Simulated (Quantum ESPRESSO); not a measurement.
# Neighbours in OsSe₂, shell by shell

OsSe₂ (space group Pa3̄, No. 205); a = 5.934 Å. This is the relaxed structure, by PBEsol in Quantum ESPRESSO.

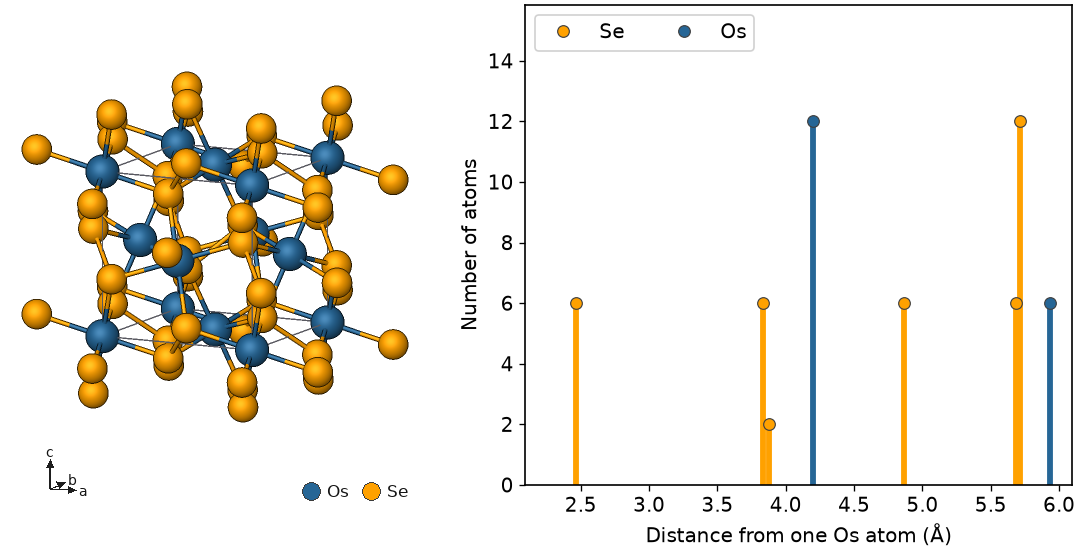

Counting outward from one Os, the atoms come in shells: 6 Se at 2.46 Å, 6 Se at 3.84 Å, 2 Se at 3.88 Å and 12 Os at 4.20 Å. These are the distances at which a pair distribution function of the crystal peaks. The nearest other Os atoms lie 4.20 Å away, 1.70 times as far as the first shell.

| distance (Å) | element | atoms |
| --- | --- | --- |
| 2.464 | Se | 6 |
| 3.836 | Se | 6 |
| 3.878 | Se | 2 |
| 4.196 | Os | 12 |
| 4.866 | Se | 6 |
| 5.685 | Se | 6 |
| 5.714 | Se | 12 |
| 5.934 | Os | 6 |

The run (Quantum ESPRESSO's pw.x, cell relaxation, PBEsol, OsSe2, 12 atoms, k-mesh 4×4×4, cutoff 612.3 eV) took 6.1 min on 4 MPI ranks of Arm Neoverse V1, shared host.

[This study's Quantum ESPRESSO runs used version 7.5.]
